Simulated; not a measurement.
**(HBe-mu-NH2)2 (Be₂N₂H₆): single points with varied inputs**

Aim: run (HBe-mu-NH2)2 (Be₂N₂H₆) under a spread of inputs, and see what each costs and gives.

Method: the settings change from run to run; program: unnamed code, Gaussian basis.

1 further run of the same task is left out (it didn't finish). Runs told in other sessions of the task aren't counted.

## (1) The relaxed structure

The structure was relaxed beforehand with PBE0-D4 in a triple-zeta def2 set.

10 atoms, charge 0, spin multiplicity 1.

Atoms are counted from 1 here; the program's logs count them from 0.

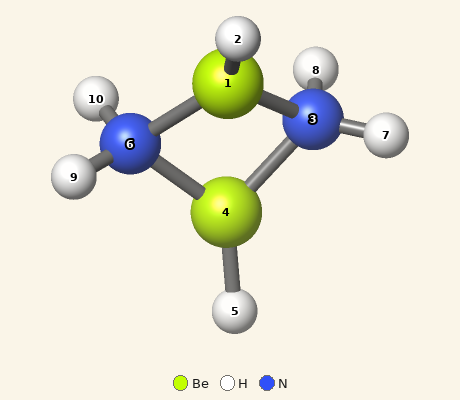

The geometry (beryllium green, hydrogen white, nitrogen blue); atoms are numbered from 1 in the order of the file.

Geometry (Å):

```xyz
10

Be    0.62435    0.80132   -0.47786
H     1.30492    1.94362   -0.74873
N     1.01303   -0.58355    0.40375
Be   -0.63924   -0.54785    0.74264
H    -1.36562   -0.90777    1.83088
N    -1.00069    0.37244   -0.62430
H     1.70763   -0.57046    1.13739
H     1.25801   -1.36146   -0.20260
H    -1.73673    1.06461   -0.62119
H    -1.16566   -0.21089   -1.43998
```

## (2) wB97X/aug-cc-pVDZ

Set apart from the defaults: multiplicity 3.

Contents of in.yaml:

```yaml
crystal:
  periodic: [false, false, false]
  atoms:
    - {symbol: Be, position_ang: [0.624351, 0.801316, -0.477860]}
    - {symbol: H, position_ang: [1.304921, 1.943621, -0.748727]}
    - {symbol: N, position_ang: [1.013035, -0.583554, 0.403745]}
    - {symbol: Be, position_ang: [-0.639241, -0.547854, 0.742644]}
    - {symbol: H, position_ang: [-1.365615, -0.907768, 1.830876]}
    - {symbol: N, position_ang: [-1.000693, 0.372440, -0.624303]}
    - {symbol: H, position_ang: [1.707629, -0.570455, 1.137386]}
    - {symbol: H, position_ang: [1.258006, -1.361463, -0.202599]}
    - {symbol: H, position_ang: [-1.736733, 1.064608, -0.621194]}
    - {symbol: H, position_ang: [-1.165660, -0.210890, -1.439979]}
basis:
  gaussian: {orbitals: aug-cc-pVDZ}
magnetization: {spin_polarized: true, initial_magnetization: 2}
hamiltonian: {xc: {name: wB97X}}
scf: {omitted_lower_state_checks: [starts]}
output: {forces: true}
```

The run is started by

```sh
> dft run in.yaml --threads 4 --pin off --events-out ev --progress --plain --max-ram 3916MiB
```

The program printed (excerpt; [...] marks lines left out):

```text
Functional definition: wB97X
  name "wB97X"
  cite "Chai & Head-Gordon, J. Chem. Phys. 128, 084106 (2008) doi:10.1063/1.2834918"
  cite "Becke, J. Chem. Phys. 107, 8554 (1997) doi:10.1063/1.475007"
[...]
  # The coefficients of nought are those of the uniform gas.
[...]
      + exact_x_lr(omega)
[...]
      + integral(e_c_pw_opposite_spin*poly(b97_u_opposite, 1, cos1, cos2, cos3, cos4))
[...]
1210 factors; their error is unknown
581 factors; integrals over basis functions are off by at most 2.6e-5 eV
[...]
mean field -3877.19753377 eV, -142.4843813071 hartree, gradient 1.5e-5 eV, S^2 2.006868; 0 other end points of the search recorded, 0 dependent functions left out
[...]
reference -3877.19749776 eV, -142.4843799838 hartree; 15, 13 occupied and 131, 133 virtual orbitals, 1210 factors
Total energy: -3877.19749776 eV, -142.4843799838 hartree
Atom 0 at     0.624351     0.801316    -0.477860 Å, force    -0.423280     0.017152     0.844832 eV/Å
Atom 1 at     1.304921     1.943621    -0.748727 Å, force     0.066177     0.009686    -0.120538 eV/Å
Atom 2 at     1.013035    -0.583554     0.403745 Å, force     0.555300    -0.711025     0.361034 eV/Å
Atom 3 at    -0.639241    -0.547854     0.742644 Å, force     1.602527     0.947662    -2.258152 eV/Å
Atom 4 at    -1.365615    -0.907768     1.830876 Å, force    -1.006480    -0.488082     1.517850 eV/Å
Atom 5 at    -1.000693     0.372440    -0.624303 Å, force    -0.894166    -0.023168    -0.379548 eV/Å
Atom 6 at     1.707629    -0.570455     1.137386 Å, force     0.274910     0.189889     0.047227 eV/Å
Atom 7 at     1.258006    -1.361463    -0.202599 Å, force     0.133929    -0.236386     0.153115 eV/Å
Atom 8 at    -1.736733     1.064608    -0.621194 Å, force    -0.006136     0.323289    -0.096100 eV/Å
Atom 9 at    -1.165660    -0.210890    -1.439979 Å, force    -0.302782    -0.029017    -0.069721 eV/Å
Dipole moment:    -0.138894    -0.395821    -0.095955 e Å
Checks for a lower state left out: starts
```

Run time: 22 s. Hardware: 4 threads of Intel Xeon at 2.50GHz, shared host.

Largest force 2.927 eV/Å, dipole 2.07 D, ⟨S²⟩ 2.007.

## (3) B97M-V/6-31G*

Set apart from the defaults: unrestricted orbitals, density fitting with def2-universal-jkfit, the search for lower states set to light.

Changes to in.yaml since step 2:

```diff
@@ -14,6 +14,5 @@
 basis:
-  gaussian: {orbitals: aug-cc-pVDZ}
-magnetization: {spin_polarized: true, initial_magnetization: 2}
-hamiltonian: {xc: {name: wB97X}}
-scf: {omitted_lower_state_checks: [starts]}
-output: {forces: true}
+  gaussian: {orbitals: "6-31G*", fitting: {mean_field: def2-universal-jkfit}}
+magnetization: {spin_polarized: true, initial_magnetization: 0}
+hamiltonian: {xc: {name: B97M-V}}
+scf: {lower_state_search: light}
```

Launched as before.

The program printed (excerpt; [...] marks lines left out):

```text
Functional definition: B97M-V
  name "B97M-V"
  cite "Mardirossian & Head-Gordon, J. Chem. Phys. 142, 074111 (2015) doi:10.1063/1.4907719"
  cite "Becke, J. Chem. Phys. 107, 8554 (1997) doi:10.1063/1.475007"
  cite "Vydrov & Van Voorhis, J. Chem. Phys. 133, 244103 (2010) doi:10.1063/1.3521275"
  # Of w^i u^j: cxij and so on, Table III.
[...]
  gx(w, u) = cx00 + cx01*u + cx02*u^2 + (cx10 + cx11*u)*w
  gss(w, u) = css00 + css02*u^2 + css10*w + (css32*w^3 + css42*w^4)*u^2
  gos(w, u) = cos00 + cos01*u + cos03*u^3 + cos10*w + cos32*w^3*u^2
[...]
      + integral(e_c_pw_mod_opposite_spin*gos(b97_w_opposite, b97_u_opposite)) + vv10(b, c)
364 factors; integrals over basis functions are off by at most 2.3e-1 eV
[...]
mean field -3884.00643201 eV, -142.7346037023 hartree, gradient 2.5e-5 eV, S^2 0.000000; 0 other end points of the search recorded, 0 dependent functions left out
reference -3884.00648384 eV, -142.7346056070 hartree; 14, 14 occupied and 58, 58 virtual orbitals, 364 factors
Total energy: -3884.00648384 eV, -142.7346056070 hartree
```

It took 3.5 s on 4 threads of Intel Xeon at 2.50GHz, shared host.

⟨S²⟩ 0.000.

## (4) B97/6-31++G**

Options: unrestricted orbitals.

Changes to in.yaml since step 3:

```diff
@@ -14,5 +14,6 @@
 basis:
-  gaussian: {orbitals: "6-31G*", fitting: {mean_field: def2-universal-jkfit}}
+  gaussian: {orbitals: "6-31++G**"}
 magnetization: {spin_polarized: true, initial_magnetization: 0}
-hamiltonian: {xc: {name: B97M-V}}
-scf: {lower_state_search: light}
+hamiltonian: {xc: {name: B97}}
+scf: {omitted_lower_state_checks: [starts]}
+output: {forces: true}
```

Same command.

The program printed (excerpt; [...] marks lines left out):

```text
Functional definition: B97
  name "B97"
  cite "Becke, J. Chem. Phys. 107, 8554 (1997) doi:10.1063/1.475007"
[...]
      + integral(e_c_pw_opposite_spin*poly(b97_u_opposite, cos0, cos1, cos2))
[...]
1010 factors; integrals over basis functions are off by at most 8.6e-4 eV
[...]
mean field -3882.90578539 eV, -142.6941556852 hartree, gradient 2.6e-6 eV, S^2 0.000000; 0 other end points of the search recorded, 0 dependent functions left out
[...]
reference -3882.90582722 eV, -142.6941572221 hartree; 14, 14 occupied and 98, 98 virtual orbitals, 1010 factors
Total energy: -3882.90582722 eV, -142.6941572221 hartree
Atom 0 at     0.624351     0.801316    -0.477860 Å, force     0.145239     0.214341    -0.085251 eV/Å
Atom 1 at     1.304921     1.943621    -0.748727 Å, force     0.006501     0.011363    -0.002131 eV/Å
Atom 2 at     1.013035    -0.583554     0.403745 Å, force    -0.047405     0.032831    -0.012822 eV/Å
Atom 3 at    -0.639241    -0.547854     0.742644 Å, force    -0.151813    -0.102828     0.201713 eV/Å
Atom 4 at    -1.365615    -0.907768     1.830876 Å, force    -0.007025    -0.003011     0.010840 eV/Å
Atom 5 at    -1.000693     0.372440    -0.624303 Å, force     0.046181    -0.011785     0.034811 eV/Å
Atom 6 at     1.707629    -0.570455     1.137386 Å, force     0.183338    -0.007153     0.181868 eV/Å
Atom 7 at     1.258006    -1.361463    -0.202599 Å, force     0.085097    -0.188754    -0.120564 eV/Å
Atom 8 at    -1.736733     1.064608    -0.621194 Å, force    -0.192844     0.171432    -0.010128 eV/Å
Atom 9 at    -1.165660    -0.210890    -1.439979 Å, force    -0.067269    -0.116436    -0.198336 eV/Å
Dipole moment:     0.023613    -0.402805    -0.420813 e Å
Checks for a lower state left out: starts
```

It took 8.1 s on 4 threads of Intel Xeon at 2.50GHz, shared host.

Largest force 0.273 eV/Å, dipole 2.80 D, ⟨S²⟩ 0.000.

## (5) PBE-QIDH/def2-SVP

Changes to in.yaml since step 4:

```diff
@@ -14,5 +14,4 @@
 basis:
-  gaussian: {orbitals: "6-31++G**"}
-magnetization: {spin_polarized: true, initial_magnetization: 0}
-hamiltonian: {xc: {name: B97}}
+  gaussian: {orbitals: def2-SVP}
+hamiltonian: {xc: {name: PBE-QIDH}}
 scf: {omitted_lower_state_checks: [starts]}
```

Same command.

The program printed (excerpt; [...] marks lines left out):

```text
Functional definition: PBE-QIDH
  name "PBE-QIDH"
  cite "Brémond, Sancho-García, Pérez-Jiménez & Adamo, J. Chem. Phys. 141, 031101 (2014) doi:10.1063/1.4890314"
  cite "Perdew, Burke & Ernzerhof, Phys. Rev. Lett. 77, 3865 (1996) doi:10.1103/PhysRevLett.77.3865"
[...]
852 factors; integrals over basis functions are off by at most 1.3e-3 eV
[...]
mean field -3869.07995554 eV, -142.1860658095 hartree, gradient 4.6e-6 eV, S^2 0.000000; 0 other end points of the search recorded, 0 dependent functions left out
2 core orbitals not correlated: weight in the atoms' cores, before any rotation towards them, 1.000 or more for the frozen orbitals, at most 0.000 for the correlated occupied ones
reference -3869.07997263 eV, -142.1860664375 hartree; 12, 12 occupied and 62, 62 virtual orbitals, 852 factors
second order -13.25414571 eV of doubles, -0.00000000 eV of singles
[...]
Atom 1 at     1.304921     1.943621    -0.748727 Å, force    -0.047821    -0.083534     0.016035 eV/Å
Atom 2 at     1.013035    -0.583554     0.403745 Å, force     0.111598    -0.108854    -0.004840 eV/Å
Atom 3 at    -0.639241    -0.547854     0.742644 Å, force    -0.496468    -0.366652     0.631490 eV/Å
Atom 4 at    -1.365615    -0.907768     1.830876 Å, force     0.051362     0.022433    -0.079876 eV/Å
Atom 5 at    -1.000693     0.372440    -0.624303 Å, force    -0.104833    -0.006340    -0.115521 eV/Å
Atom 6 at     1.707629    -0.570455     1.137386 Å, force     0.149343    -0.043181     0.106839 eV/Å
Atom 7 at     1.258006    -1.361463    -0.202599 Å, force     0.102271    -0.140073    -0.048959 eV/Å
Atom 8 at    -1.736733     1.064608    -0.621194 Å, force    -0.152534     0.100141    -0.047202 eV/Å
Atom 9 at    -1.165660    -0.210890    -1.439979 Å, force    -0.091326    -0.048171    -0.147772 eV/Å
Dipole moment:     0.023409    -0.399308    -0.417161 e Å
Checks for a lower state left out: starts
```

Run time: 3.8 s. Hardware: 4 threads of Intel Xeon at 2.50GHz, shared host.

Largest force 0.883 eV/Å, dipole 2.78 D.

## (6) The runs in one table

```
            level  charge  multiplicity  geometry  functions  energy (eV)   time
wB97X/aug-cc-pVDZ       0             3   relaxed        146    -3877.197   22 s
    B97M-V/6-31G*       0             1   relaxed         72    -3884.006  3.5 s
    B97/6-31++G**       0             1   relaxed        112    -3882.906  8.1 s
PBE-QIDH/def2-SVP       0             1   relaxed         76    -3873.498  3.8 s
```

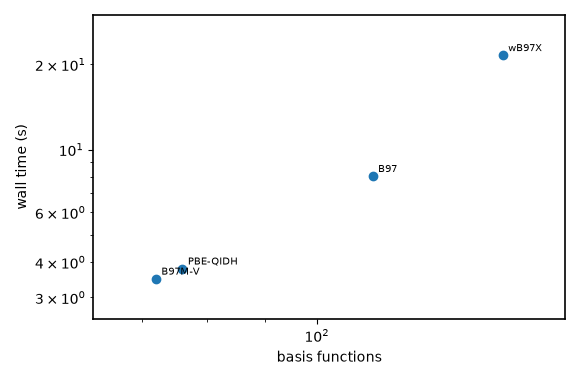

Wall time against the number of basis functions (shared host).

## (7) Summary of results

| quantity | value |
| --- | --- |
| runs | 4 |
| quickest | B97M-V/6-31G*, 3.5 s |
| slowest | wB97X/aug-cc-pVDZ, 22 s |
| spread of total energies, same state and geometry | 10.5 eV |
| dipole, same state and geometry | 2.78 to 2.80 D |

**Reading.** wB97X/aug-cc-pVDZ took 6 times as long as B97M-V/6-31G*. The jobs differ in tasks and options as well as level. Total energies at one charge and spin differ by 11 eV between levels, so only differences within one level mean anything. At the PBE0-D4/def2-TZVP geometry and in the same state, the sound runs without point charges leave forces up to 0.88 eV/Å (PBE-QIDH/def2-SVP).
